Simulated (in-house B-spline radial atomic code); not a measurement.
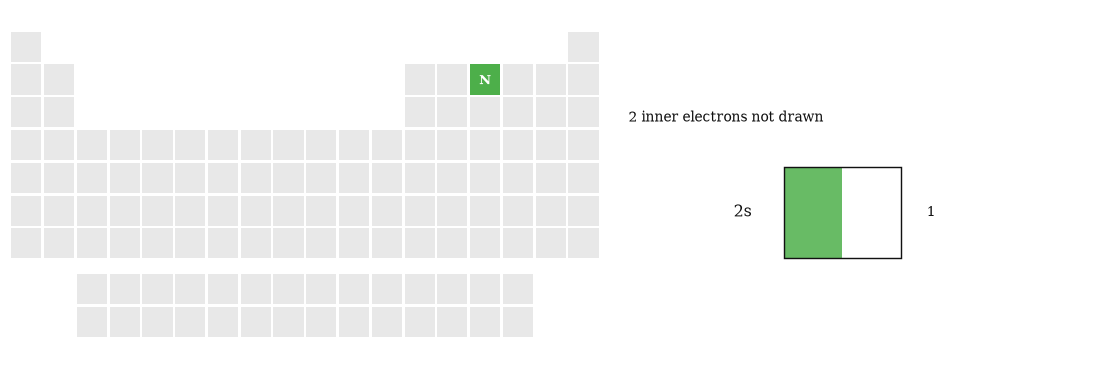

*Left, the place of nitrogen in the periodic table; right, the outer shells as the input fills them: a box for each of the 2l + 1 orbitals, shaded by the share of the shell that is filled, with the electron count at the right.*

**Run report: N⁴⁺, RPA and GW calculation**

- system: N⁴⁺, configuration [He] 2s1.
- method: RPA, second-order and SOSEX correlation energies and G0W0 (contour deformation) on a non-relativistic mean field, all electrons, B-spline basis (in-house B-spline radial atomic code)

### Input
```
Z = 7
electrons = 3.0
configuration = [He] 2s1
hamiltonian = nr
method = slater
lmax = 9
spin_polarised = True
box_radius = 11.96
intervals = 61
ion_configuration = 1s2
```

Hardware: 1 thread of Arm Neoverse N1, 16 GiB of memory available, shared host.

Launched within a batch (the task file carries these settings):
```bash
python <driver script> task.json out
```

The program writes its results to a structured record and prints no log; tables and figures of this report are taken from that record.

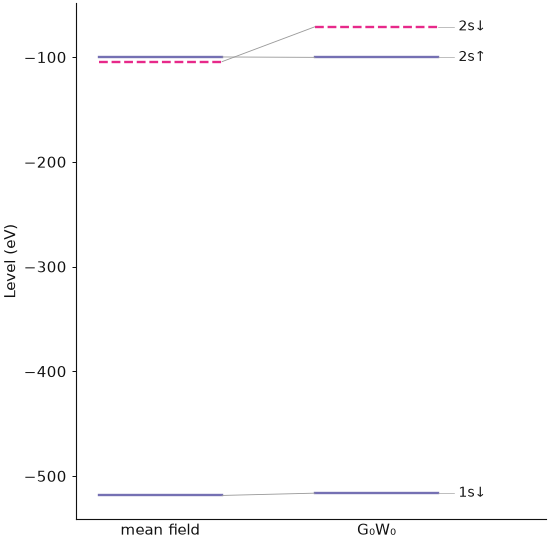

*Mean-field and G₀W₀ levels (solid occupied, dashed empty) for N⁴⁺ ([He] 2s). All-electron spherical atom, non-relativistic, Slater potential start, no spin-orbit coupling, Breit or QED terms; computed with a B-spline radial code. The quasi-particle equation is solved at full frequency; levels of low quasi-particle weight Z are left out. Σ columns are in eV, and Σc holds an estimate for the angular momenta beyond the basis.*

G₀W₀ moves the highest occupied level, 2s↑, from −99.77 to −100.15 eV (renormalisation factor Z = 0.89); the measured removal energy is 97.89 eV, so the error is +2.26 eV. The empty level 2s↓ goes from −104.20 to −70.97 eV.

```csv
Level,Mean field (eV),Σx − vxc (eV),Σc (eV),Z,G₀W₀ (eV)
2s↓,−104.20,31.27,1.96,0.80,−70.97
2s↑,−99.77,2.20,−2.58,0.89,−100.15
1s↓,−518.49,0.00,2.18,0.97,−516.31
```

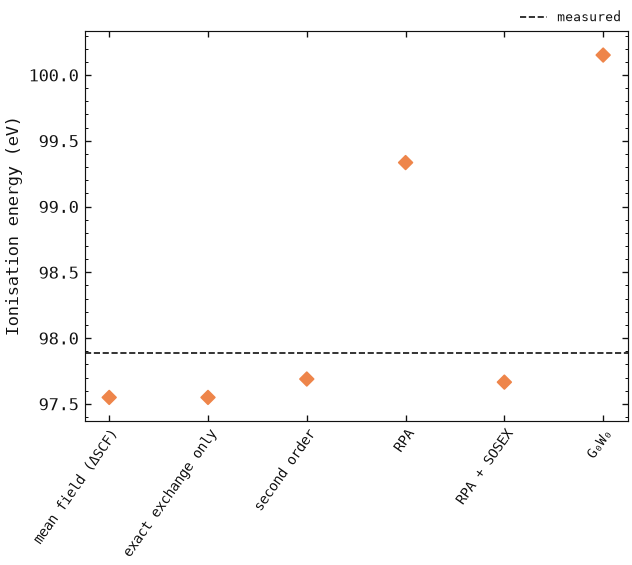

*The ionisation energy of N⁴⁺ ([He] 2s → 1s²) across levels of theory. Differences of total energies, each species on its own start, beside the G₀W₀ level.*

The values run from 97.55 eV (mean field (ΔSCF) and exact exchange only) to 100.15 eV (G₀W₀). The measured value is 97.89 eV; nearest to it come second order (−0.20) and RPA + SOSEX (−0.22), furthest G₀W₀ (+2.26 eV).

| Method | Ionisation energy (eV) |
| --- | --- |
| mean field (ΔSCF) | 97.55 |
| exact exchange only | 97.55 |
| second order | 97.69 |
| RPA | 99.33 |
| RPA + SOSEX | 97.67 |
| G₀W₀ | 100.15 |

### Summary

- outcome: converged
- mean-field total energy: −48.32103 hartree
- total energy with exact exchange alone: −48.32103 hartree
- exact exchange energy: −4.70259 hartree
- RPA correlation, extrapolated in the angular momentum of the empty orbitals: −0.15605 hartree
- RPA correlation, as summed: −0.15589 hartree
- direct second-order term: −0.19018 hartree
- second-order exchange term: 0.13808 hartree
- SOSEX term: 0.10656 hartree
- wall time: 2 s

### Notes

Caveats: empty minority-spin level lies below the highest occupied level: each spin potential is zero at infinity, spin occupations fixed.
